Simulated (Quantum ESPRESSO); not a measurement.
# Which axis? Three views of FeGe₂

FeGe₂, tetragonal, space group I4/mcm (No. 140); a = 5.897 Å and c = 5.062 Å. This is the relaxed structure, by PBEsol+U in Quantum ESPRESSO.

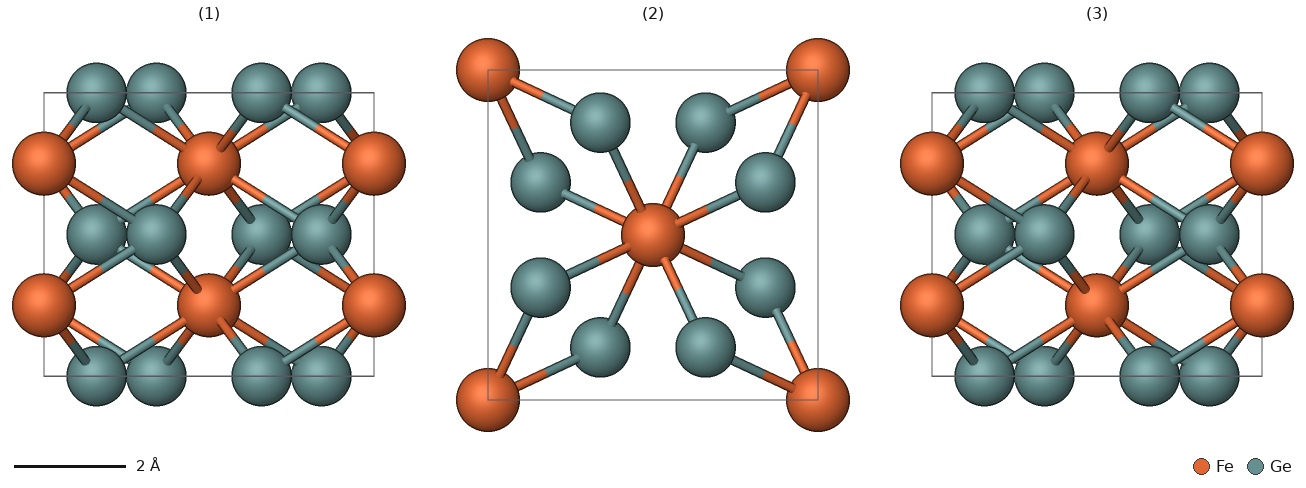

## Exercises

1. Which panel looks down c?

## Answers

1. Panel (2). Down c the outline of a tetragonal cell is a square, 5.90 Å on a side. The other two show rectangles of 5.90 by 5.06 Å.

Atoms that lie behind one another merge in such a view: the 22 balls drawn show at 18 places down a, 18 places down b and 13 places down c.

Run time: 12 min on 4 MPI ranks of Arm Neoverse V2, shared host (Quantum ESPRESSO's pw.x, cell relaxation, PBEsol+U, spin-polarised, FeGe2, 6 atoms, k-mesh 6×6×6, cutoff 612.3 eV).

[This study's Quantum ESPRESSO runs used version 7.5.]
